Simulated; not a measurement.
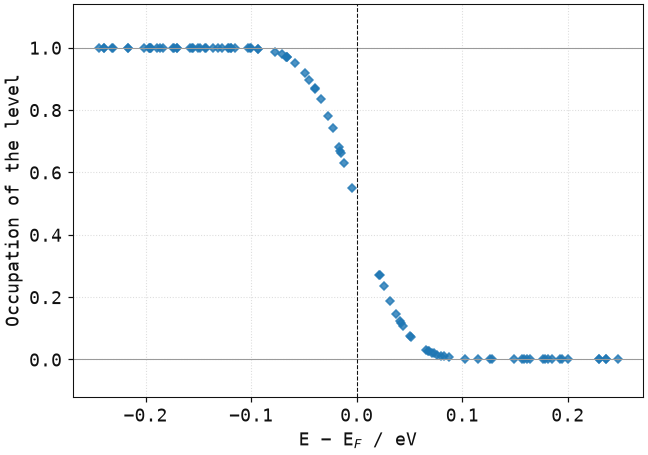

Occupations of the one-electron levels of the k mesh against their energy, from a run on PrSi2Mo2C, space group P4/mmm, 6 atoms in the cell, with the program.

> Which smearing scheme was used (Fermi-Dirac, Gaussian, Methfessel-Paxton or cold), and about what width?

Gaussian smearing with a width of 0.05 eV. The occupations stay between 0 and 1 and die off fast, as an error function; the slope at the Fermi level is 1/(√π × width).

Time and hardware: the run behind this (6 atoms in its input) took 4.4 min on 4 threads of Arm Neoverse V1, with a peak memory of 1.9 GiB. The host was shared, so the time is rough. The program was a development build.
